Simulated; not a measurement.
# Spin waves in EuRhSi₃

EuRhSi₃, tetragonal, space group I4mm (No. 107), with a = 4.211 Å and c = 9.885 Å. Magnons computed with PBEsol with a Hubbard term (U − J = 6.0 eV on Eu, a chosen value on which the result depends), from exchange couplings between the atomic moments.

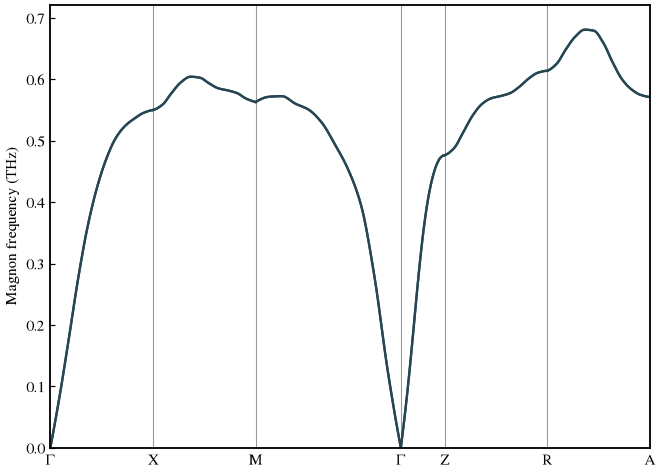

The order computed is antiferromagnetic, with moments of 6.84 μB on Eu. It is the lowest of the few orders that were tried for this material, which needn't be the order found in nature. Two branches, one for each magnetic atom of the cell and coinciding, reach up to 0.68 THz, between R and A, about 36 % of the way from R. From Γ towards X the energy starts out roughly in proportion to the wavevector, as it should in an antiferromagnet. The path runs in the Brillouin zone of the magnetic cell, which is smaller than that of the crystal. The calculation is adiabatic: no gap from magnetic anisotropy, and no damping, which in a metal can wash out the upper branches.

The structure is taken as given: this run doesn't tell whether it is the form that the compound takes at room conditions.

Run time: 90 min on 4 threads of Arm Neoverse V1, shared host (SCF, exchange couplings and bands, from a saved state, PBEsol+U, spin-polarised, EuSi3Rh, 10 atoms, k-mesh 6×12×12, cutoff 420 eV). The earlier runs whose files it reads are not counted.
